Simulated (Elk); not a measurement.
## How BaF2 (Frankdicksonite) absorbs and reflects light

Wanted: where BaF2 (Frankdicksonite) starts to absorb, how strongly, and its refractive index.

Method: DFT, LDA, all-electron APW+lo, Dirac cores, scalar-relativistic bands, independent-particle optical response without local fields, in Elk 11.2.3 (patched build).

## (1) Set-up

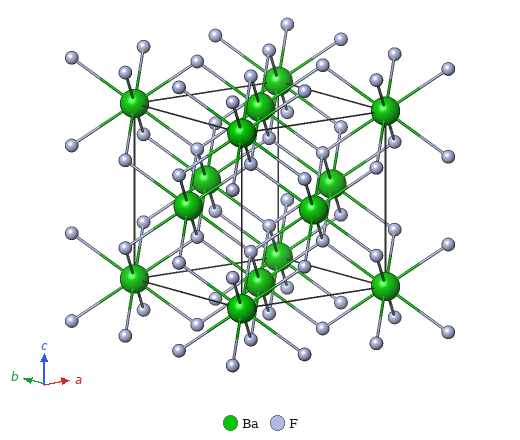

The cell as given, from a free direction (barium green, fluorine light blue). This picture shows the conventional cell, with its axes. Some periodic images of atoms are drawn too.

Coordinates:

```cif
data_structure
_symmetry_space_group_name_H-M 'P 1'
_symmetry_Int_Tables_number 1
_cell_length_a 4.3841
_cell_length_b 4.3841
_cell_length_c 4.3841
_cell_angle_alpha 60.000
_cell_angle_beta 60.000
_cell_angle_gamma 60.000
_cell_volume 59.58
loop_
_atom_site_label
_atom_site_type_symbol
_atom_site_fract_x
_atom_site_fract_y
_atom_site_fract_z
_atom_site_occupancy
Ba1 Ba 0.00000 0.00000 0.00000 1
F2 F 0.75000 0.75000 0.75000 1
F3 F 0.25000 0.25000 0.25000 1
```

## (2) Ground state

The self-consistent density comes first; it also tells whether there is a gap, which decides the occupations and the need for a Drude term.

This step: DFT, LDA, all-electron APW+lo, Dirac cores, scalar-relativistic bands, ground state (Elk 11.2.3 (patched build)).

File elk.in:

```
tasks
  0
  120

xctype
  3

nempty
  10

lorbcnd
  .true.

rgkmax
  7.0

swidth
  0.0018375

maxscl
  100

epsengy
  1e-05

sppath
  './'

avec
  0.000000000000 5.858245472646 5.858245472646
  5.858245472646 0.000000000000 5.858245472646
  5.858245472646 5.858245472646 0.000000000000

atoms
  2
  'Ba.in'
  1
  0.000000000000 0.000000000000 0.000000000000   0.000 0.000 0.000
  'F.in'
  2
  0.750000000000 0.750000000000 0.750000000000   0.000 0.000 0.000
  0.250000000000 0.250000000000 0.250000000000   0.000 0.000 0.000

ngridk
  9 9 9
```

On the command line:

```bash
OMP_NUM_THREADS=4 elk
```

Numbers of over 12 decimals in the logs are rounded to 6 here.

The log of the run:

```text
┌─────────────────────────┐
│ Elk code version 11.2.3 │
└─────────────────────────┘

All units are atomic (Hartree, Bohr, etc.)

┌─────────────────────────────────────────────────┐
│ Ground-state run starting from atomic densities │
└─────────────────────────────────────────────────┘

Lattice vectors :
   0.000000000       5.858245473       5.858245473
   5.858245473       0.000000000       5.858245473
   5.858245473       5.858245473       0.000000000

Reciprocal lattice vectors :
 -0.5362685241      0.5362685241      0.5362685241
  0.5362685241     -0.5362685241      0.5362685241
  0.5362685241      0.5362685241     -0.5362685241

Unit cell volume      :    402.0987216
Brillouin zone volume :   0.6168888387

Muffin-tin inner radius fraction :   0.1000000000E-01

Nuclei treated as point charges

Species : 1 (Ba)
 parameters loaded from : Ba.in
 name : barium
 nuclear charge    :   -56.00000000
 electronic charge :    56.00000000
 atomic mass :    250331.8071
 muffin-tin radius :    2.800000000
 number of radial points in muffin-tin :    697
 inner part over the whole radius :   0.9835155414E-02
 number on inner part of muffin-tin    :    498
 approximate nuclear radius :   0.9171481901E-04
 number of mesh points to nuclear radius :    252
 atomic positions (lattice), magnetic fields (Cartesian) :
  1 :   0.00000000  0.00000000  0.00000000    0.00000000  0.00000000  0.00000000

Species : 2 (F)
 parameters loaded from : F.in
 name : fluorine
 nuclear charge    :   -9.000000000
 electronic charge :    9.000000000
 atomic mass :    34631.97045
 muffin-tin radius :    2.000000000
 number of radial points in muffin-tin :    297
 inner part over the whole radius :   0.9701541786E-02
 number on inner part of muffin-tin    :    205
 approximate nuclear radius :   0.5278478738E-04
 number of mesh points to nuclear radius :     88
 atomic positions (lattice), magnetic fields (Cartesian) :
  1 :  -0.25000000 -0.25000000 -0.25000000    0.00000000  0.00000000  0.00000000
  2 :   0.25000000  0.25000000  0.25000000    0.00000000  0.00000000  0.00000000

Total number of atoms per unit cell :    3
Total muffin-tin volume :    158.9729659
 ratio of muffin-tin to unit cell volume :   0.3953580484

Spin treatment :
 spin-unpolarised

Number of Bravais lattice symmetries :   48
Number of crystal symmetries         :   48
Crystal has inversion symmetry
Real symmetric eigensolver will be used

k-point grid :      9     9     9
k-point offset :    0.000000000       0.000000000       0.000000000
k-point set is reduced with full crystal symmetry group
Total number of k-points :       35

Muffin-tin radius times maximum |G+k| :    7.000000000
 using average radius
Maximum |G+k| for APW functions       :    3.088235294
Maximum (1/2)|G+k|²                   :    4.768598616
Maximum |G| for potential and density :    12.00000000
Constant for pseudocharge density :    8
 order of it for each species :   15  15
 order of it for pair densities of each species (exact exchange by exxq0 0: 15) :   15   6
Radial integration step length :    1

G-vector grid sizes :     32    32    32
Number of G-vectors :    11791

Maximum angular momentum used for
 APW functions            :    8
 outer part of muffin-tin :    6
 inner part of muffin-tin :    2

Total nuclear charge    :   -74.00000000
Total core charge       :    40.00000000
Total valence charge    :    34.00000000
Total excess charge     :    0.000000000
Total electronic charge :    74.00000000

Effective Wigner radius, rₛ :    1.090613295

Number of empty states         :     30
Total number of valence states :     48
Total number of core states    :     40

Conduction state local-orbitals added automatically
Third-order local-orbitals added for an l without core states : F
Total number of local-orbitals :    181

Exchange-correlation functional :      3     0     0
 Perdew-Wang/Ceperley-Alder, Phys. Rev. B 45, 13244 (1992)
 gradient requirement :    0
 local density approximation (LDA)

Smearing type :    3
 Fermi-Dirac
Smearing width :   0.1837500000E-02
Effective electronic temperature (K) :    580.2366081

Mixing type :    3
 Broyden mixing, J. Phys. A: Math. Gen. 17, L317 (1984)

Kohn-Sham potential initialised from atomic data

┌──────────────────────────────┐
│ Self-consistent loop started │
└──────────────────────────────┘

┌─────────────────┐
│ Loop number : 1 │
└─────────────────┘

Energies :
 Fermi                       :    -0.161931
 sum of occupied eigenvalues :     -5116.4237450446
 electron kinetic            :      8879.5828617220
 core electron kinetic       :      8560.2102906245
 Coulomb                     :     -16999.647924551
 Coulomb potential           :     -13704.513936157
 nuclear-nuclear             :     -721.80803902156
 electron-nuclear            :     -18863.768595076
 Hartree                     :      2585.9287095470
 Madelung                    :     -10147.390956472
 xc potential                :     -291.49267060989
 exchange                    :     -205.51559117549
 correlation                 :     -6.741705
 electron entropic           :    -0.46089110985859E-11
 total energy                :     -8332.3223587990

Density of states at Fermi energy :   0.5441413467E-07
 (states/Hartree/unit cell)

Estimated indirect band gap :   0.3145807368
 from k-point 19 to k-point 1
Estimated direct band gap   :   0.3191289425
 at k-point 1

Charges :
 core                        :    40.00000000
 valence                     :    34.00000000
 interstitial                :    1.987516674
 muffin-tins (core leakage)
  species : 1 (Ba)
   atom 1                    :    53.55067509     (  0.1726093004E-05)
  species : 2 (F)
   atom 1                    :    9.230904119     ( -0.4730094689E-05)
   atom 2                    :    9.230904119     ( -0.4730094689E-05)
 total in muffin-tins        :    72.01248333
 total calculated charge     :    73.99987185
 total charge                :    74.00000000
 error                       :   0.1281497942E-03

┌─────────────────┐
│ Loop number : 2 │
└─────────────────┘

Energies :
 Fermi                       :    -0.158853
 sum of occupied eigenvalues :     -5116.3321383639
 electron kinetic            :      8877.8065722494
 core electron kinetic       :      8559.4874464173
 Coulomb                     :     -16999.597293334
 Coulomb potential           :     -13704.484985327
 nuclear-nuclear             :     -721.80803902156
 electron-nuclear            :     -18863.695634262
 Hartree                     :      2585.9063799491
 Madelung                    :     -10147.354800671
 xc potential                :     -289.65372528664
 exchange                    :     -205.50454957631
 correlation                 :     -6.741263
 electron entropic           :    -0.46071887118252E-11
 total energy                :     -8334.0365336693

Density of states at Fermi energy :   0.5441678043E-07
 (states/Hartree/unit cell)

Estimated indirect band gap :   0.3126963777
 from k-point 19 to k-point 1
Estimated direct band gap   :   0.3171910720
 at k-point 1

Charges :
 core                        :    40.00000000
 valence                     :    34.00000000
 interstitial                :    1.994943543
 muffin-tins (core leakage)
  species : 1 (Ba)
   atom 1                    :    53.55382896     (  0.1723368584E-05)
  species : 2 (F)
   atom 1                    :    9.225613747     ( -0.4730094644E-05)
   atom 2                    :    9.225613747     ( -0.4730094644E-05)
 total in muffin-tins        :    72.00505646
 total calculated charge     :    73.99987233
 total charge                :    74.00000000
 error                       :   0.1276661798E-03

RMS change in Kohn-Sham potential (target) :   0.2420666540     (  0.1000000000E-05)
Absolute change in total energy (target)   :    1.714174870     (  0.1000000000E-04)

[... 13 loops left out ...]

┌──────────────────┐
│ Loop number : 16 │
└──────────────────┘

Energies :
 Fermi                       :     0.42440576717525E-01
 sum of occupied eigenvalues :     -5106.8310522771
 electron kinetic            :      8877.5130441819
 core electron kinetic       :      8560.6248217861
 Coulomb                     :     -16997.808450915
 Coulomb potential           :     -13703.534778890
 nuclear-nuclear             :     -721.80803902156
 electron-nuclear            :     -18861.034030178
 Hartree                     :      2585.0336182849
 Madelung                    :     -10146.041061470
 xc potential                :     -280.80931756933
 exchange                    :     -205.07969807814
 correlation                 :     -6.723542
 electron entropic           :    -0.45353510466673E-11
 total energy                :     -8332.0986463816

Density of states at Fermi energy :   0.5440939233E-07
 (states/Hartree/unit cell)

Estimated indirect band gap :   0.2372005937
 from k-point 19 to k-point 1
Estimated direct band gap   :   0.2410440172
 at k-point 1

Charges :
 core                        :    40.00000000
 valence                     :    34.00000000
 interstitial                :    2.333017734
 muffin-tins (core leakage)
  species : 1 (Ba)
   atom 1                    :    53.68717949     (  0.1616433288E-05)
  species : 2 (F)
   atom 1                    :    8.989901386     ( -0.4730093100E-05)
   atom 2                    :    8.989901386     ( -0.4730093100E-05)
 total in muffin-tins        :    71.66698227
 total calculated charge     :    73.99989149
 total charge                :    74.00000000
 error                       :   0.1085130720E-03

RMS change in Kohn-Sham potential (target) :   0.1360015958E-07 (  0.1000000000E-05)
Absolute change in total energy (target)   :   0.4088162314E-05 (  0.1000000000E-04)

Convergence targets achieved

┌──────────────────┐
│ Loop number : 17 │
└──────────────────┘

Energies :
 Fermi                       :     0.42440555173309E-01
 sum of occupied eigenvalues :     -5106.8310536269
 electron kinetic            :      8877.5130428549
 core electron kinetic       :      8560.6248212472
 Coulomb                     :     -16997.808450257
 Coulomb potential           :     -13703.534778427
 nuclear-nuclear             :     -721.80803902156
 electron-nuclear            :     -18861.034029384
 Hartree                     :      2585.0336181486
 Madelung                    :     -10146.041061043
 xc potential                :     -280.80931805445
 exchange                    :     -205.07969806883
 correlation                 :     -6.723542
 electron entropic           :    -0.45353510466673E-11
 total energy                :     -8332.0986470421

Density of states at Fermi energy :   0.5440939338E-07
 (states/Hartree/unit cell)

Estimated indirect band gap :   0.2372006177
 from k-point 19 to k-point 1
Estimated direct band gap   :   0.2410440408
 at k-point 1

Charges :
 core                        :    40.00000000
 valence                     :    34.00000000
 interstitial                :    2.333017674
 muffin-tins (core leakage)
  species : 1 (Ba)
   atom 1                    :    53.68717950     (  0.1616434339E-05)
  species : 2 (F)
   atom 1                    :    8.989901414     ( -0.4730093804E-05)
   atom 2                    :    8.989901414     ( -0.4730093804E-05)
 total in muffin-tins        :    71.66698233
 total calculated charge     :    73.99989149
 total charge                :    74.00000000
 error                       :   0.1085130759E-03

┌──────────────────────────────┐
│ Self-consistent loop stopped │
└──────────────────────────────┘

Wrote STATE.OUT
```

Wall time 16 s (4 threads of Arm Neoverse N1, shared host); peak memory 0.11 GiB; 51 s of CPU time.

Numbers from this step:

```
total energy           : -8332 Ha
Fermi energy           : 1.155 eV
DOS at the Fermi level : 2.00e-9 states/eV/cell
gap on the k-mesh      : 6.455 eV
direct gap on the mesh : 6.559 eV
```

There is a gap, 6.45 eV on this mesh (points off the mesh can give less), so no carriers' term is needed.

## (3) Independent particles

The spectrum is a sum over vertical transitions between filled and empty bands at the fixed density, so many empty bands are needed.

This step: DFT, LDA, all-electron APW+lo, Dirac cores, scalar-relativistic bands, independent-particle optical response without local fields (Elk 11.2.3 (patched build)).

Edit elk.in of step 2 so:

```diff
@@ -1,4 +1,6 @@
 tasks
-  0
-  120
+  121
+
+optcomp
+  1 1
 
@@ -17,9 +19,7 @@
 swidth
-  0.0018375
+  0.0055124
 
-maxscl
-  100
-
-epsengy
-  1e-05
+wplot
+  400 100 0
+  0.0 0.51449
```

On the command line:

```bash
OMP_NUM_THREADS=4 elk
```

The log of the run:

```text
┌─────────────────────────────────┐
│ Elk code version 11.2.3 started │
└─────────────────────────────────┘

┌────────────────────┐
│ Current task : 121 │
└────────────────────┘

Info(dielectric):
 dielectric tensor written to EPSILON_ij.OUT
 optical conductivity written to SIGMA_ij.OUT
 for components
  i = 1, j = 1

┌──────────────────┐
│ Elk code stopped │
└──────────────────┘
```

It took 2.6 s on 4 threads; peak memory 0.04 GiB.

Read-outs, printed or worked out from the files:

* electronic dielectric constant ε∞, mean over x, y and z (by symmetry where fewer were run): 2.520
* main peak of Im epsilon, first axis: 9.750 eV

The Im ε, E ∥ x has structure finer than the step of the table below, so its rows give means over 0.5 eV, whole bins alone (the curve runs from 0 to 14.0 eV). Peaks (eV: height): 9.76: 4.04, 11.87: 2.55.

Values under the direct gap are tails of Lorentzian lines. Im ε, E ∥ x against photon energy; means over each step:

```
photon energy (eV)  Im ε, E ∥ x
               0.5      0.00159
               1.0      0.00322
               1.5      0.00495
               2.0      0.00685
               2.5      0.00898
               3.0       0.0115
               3.5       0.0145
               4.0       0.0182
               4.5       0.0231
               5.0       0.0301
               5.5       0.0410
               6.0       0.0629
               6.5        0.153
               7.0        0.407
               7.5        0.737
               8.0         1.07
               8.5         1.28
               9.0         1.71
               9.5         3.44
              10.0         3.63
              10.5         3.17
              11.0         2.22
              11.5         1.68
              12.0         2.24
              12.5         1.51
              13.0         1.45
              13.5         1.62
```

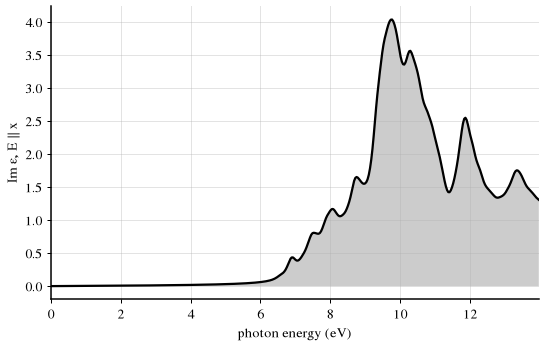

Im ε, E ∥ x, plotted against photon energy.

The Re ε, E ∥ x by photon energy:

```
photon energy (eV)  Re ε, E ∥ x
                 0         2.52
                 1         2.53
                 2         2.56
                 3         2.62
                 4         2.72
                 5         2.88
                 6         3.16
                 7         3.55
                 8         3.79
                 9         4.15
                10         2.16
                11        0.916
                12         1.09
                13         1.57
```

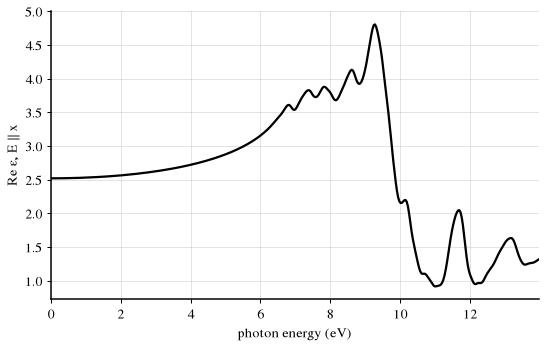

Re ε, E ∥ x against photon energy.

Table of refractive index n and extinction k by photon energy:

```
photon energy (eV)     n        k
                 0  1.59        0
                 1  1.59  0.00101
                 2  1.60  0.00214
                 3  1.62  0.00353
                 4  1.65  0.00550
                 5  1.70  0.00883
                 6  1.78   0.0172
                 7  1.89    0.106
                 8  1.97    0.290
                 9  2.07    0.376
                10  1.77    0.989
                11  1.29    0.865
                12  1.35    0.852
                13  1.35    0.520
```

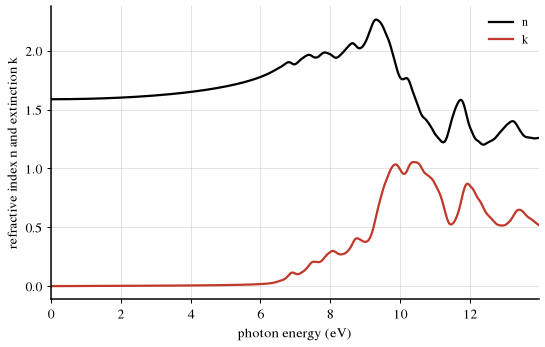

Refractive index n and extinction k, plotted against photon energy.

The loss function −Im 1/ε at q → 0, E ∥ x has structure finer than the step of the table below, so its rows give means over 1 eV, whole bins alone (the curve runs from 0 to 14.0 eV). Peaks (eV: height): 11.2: 0.435, 12.4: 0.449, 13.6: 0.394.

Values under the direct gap are tails of Lorentzian lines. Table of loss function −Im 1/ε at q → 0, E ∥ x by energy loss; means over each step:

```
energy loss (eV)  loss function −Im 1/ε at q → 0, E ∥ x
               1                                 5.0e-4
               2                                0.00104
               3                                0.00167
               4                                0.00247
               5                                0.00366
               6                                0.00676
               7                                 0.0305
               8                                 0.0652
               9                                 0.0850
              10                                  0.192
              11                                  0.355
              12                                  0.348
              13                                  0.352
```

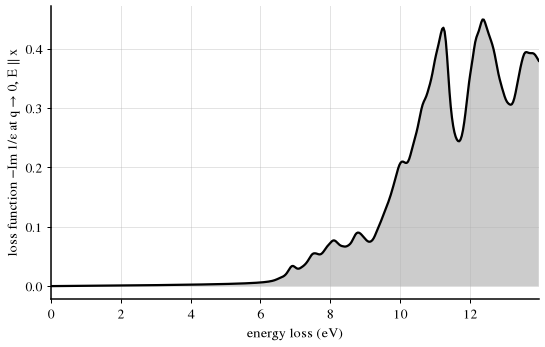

Loss function −Im 1/ε at q → 0, E ∥ x, plotted against energy loss.

The reflectivity at normal incidence, E ∥ x has structure finer than the step of the table below, so its rows give means over 1 eV, whole bins alone (the curve runs from 0 to 14.0 eV). Peaks (eV: height): 9.8: 20.1, 11.9: 14.1, 13.4: 9.11.

Table of reflectivity at normal incidence, E ∥ x by photon energy; means over each step:

```
photon energy (eV)  reflectivity at normal incidence, E ∥ x (%)
                 1                                         5.21
                 2                                         5.35
                 3                                         5.61
                 4                                         6.02
                 5                                         6.69
                 6                                         7.89
                 7                                         9.92
                 8                                         11.3
                 9                                         14.9
                10                                         18.9
                11                                         12.9
                12                                         11.2
                13                                         7.54
```

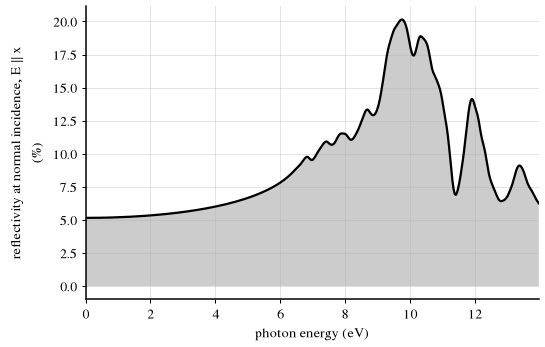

Reflectivity at normal incidence, E ∥ x, plotted against photon energy.

From ε follow the optical constants at some laser and lamp lines:

```
wavelength (nm)     n      k  R (%)     1/α
           1550  1.59  0.001    5.2  153 µm
           1064  1.59  0.001    5.2   71 µm
            800  1.60  0.002    5.3   40 µm
            633  1.60  0.002    5.3   24 µm
            532  1.61  0.003    5.4   17 µm
            405  1.62  0.004    5.6  8.9 µm
            308  1.65  0.006    6.0  4.4 µm
```

Below the direct gap, k and the depth come from the tails of the Lorentzian lines, not from transitions.

## (4) What came out

```
electronic dielectric constant ε∞, mean over x, y and z (by symmetry where fewer were run) (independent particles) : 2.52
main peak of Im epsilon, first axis                                                                                : 9.75 eV
```

What this shows: At this level (LDA, independent particles) BaF2 has ε∞ = 2.52 and n = 1.59 at 1550 nm, and Im ε peaks at 9.8 eV. On the mesh the gap is 6.45 eV and the least direct gap 6.56 eV, so on this mesh the band edges lie at different points. Distinct maxima of Im ε, read by a parabola through the highest points, lie at 9.75 eV (4.0), 10.28 eV (3.6), 11.86 eV (2.5) and 13.34 eV (1.8). Excitons and phonon-assisted transitions are missing, and so are local fields; LDA gaps are as a rule too small, which pulls the onset down and ε∞ up. Spin-orbit coupling is left out although heavy atoms are present. The sum runs over mesh points, so small or evenly spaced maxima can still be ripples of the mesh.

[Machine, clock and banner lines and Python warnings are left out of the logs.]

[Logs are printed without paths, hosts, clocks, repeated set-up lines and the standing remarks that a program may print on its own settings, such as how far it seeks lower states.]

[Hosts, paths, dates, database ids (printed as entryN), source tags and the programs' standing remarks are cut or masked in the printed files.]
